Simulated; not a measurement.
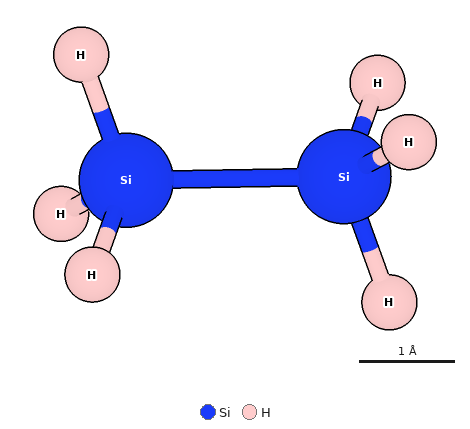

**Figure 1.** The structure as given in the input (ball-and-stick view, seen at a tilt). Bond lengths as drawn: H–Si 1.49 Å and Si–Si 2.34 Å.

Si2H6: single-point calculation

Si2H6, computed with RKS r2SCAN-D4/def2-TZVPPD.

The geometry comes from this level: PBE0-D4/def2-TZVP.

## Input
```yaml
crystal:
  periodic: [false, false, false]
  atoms:
    - {symbol: Si, position_ang: [-0.518855, -1.105696, 1.351945]}
    - {symbol: Si, position_ang: [0.542705, 0.949980, 1.012480]}
    - {symbol: H, position_ang: [0.394903, -2.047330, 2.052943]}
    - {symbol: H, position_ang: [-1.740909, -0.923227, 2.180369]}
    - {symbol: H, position_ang: [-0.912480, -1.705850, 0.048904]}
    - {symbol: H, position_ang: [1.770344, 0.767891, 0.192297]}
    - {symbol: H, position_ang: [0.927252, 1.551506, 2.317583]}
    - {symbol: H, position_ang: [-0.367243, 1.890279, 0.304805]}
basis:
  gaussian: {orbitals: "def2-TZVPPD.json"}
hamiltonian: {xc: r2scan, dispersion: d4}
```

Hardware: 4 threads of Arm Neoverse V2, 23 GiB of memory available, shared host.

Launch command:
```bash
dft run in.yaml --threads 4 --pin off --events-out ev --progress --plain --max-ram 9574MiB
```

## Output
```
Functional definition: r2SCAN
  name "r2SCAN"
  cite "Furness, Kaplan, Ning, Perdew & Sun, J. Phys. Chem. Lett. 11, 8208 (2020) doi:10.1021/acs.jpclett.0c02405"
  cite "Furness, Kaplan, Ning, Perdew & Sun, J. Phys. Chem. Lett. 11, 9248 (2020) doi:10.1021/acs.jpclett.0c03077"
  parent r2scan
  parameter k0 = 0.174
  parameter k1 = 0.065
  parameter a1 = 4.9479
  exchange = r2scan_x(k0 = k0, k1 = k1, a1 = a1)
  correlation = r2scan_c
964 factors; their error is unknown
mean field evaluation 1: about -15850.7246 eV, gradient 1.5e1 eV
mean field evaluation 2: about -15851.3759 eV, gradient 7.6e0 eV
mean field evaluation 4: about -15851.5419 eV, gradient 4.7e-1 eV
mean field evaluation 8: about -15851.5094 eV, gradient 3.7e-3 eV
mean field -15851.50937251 eV, -582.5322249007 hartree, gradient 2.0e-5 eV, S^2 0.000000; 0 other end points of the search recorded, 0 dependent functions left out
reference -15851.50938659 eV, -582.5322254180 hartree; 17, 17 occupied and 181, 181 virtual orbitals, 964 factors
Total energy: -15851.53970441 eV, -582.5333395777 hartree
```

## Key numbers

```json
{"quantity": "outcome", "value": "converged"}
{"quantity": "total energy", "value": "−15851.5397 eV"}
{"quantity": "mean-field energy", "value": "−15851.5094 eV"}
{"quantity": "dispersion energy", "value": "−0.0303 eV"}
{"quantity": "SCF solution under orbital rotations", "value": "stable"}
{"quantity": "wall time", "value": "1.5 s (CPU time 5 s)"}
{"quantity": "peak memory", "value": "0.58 GiB"}
```
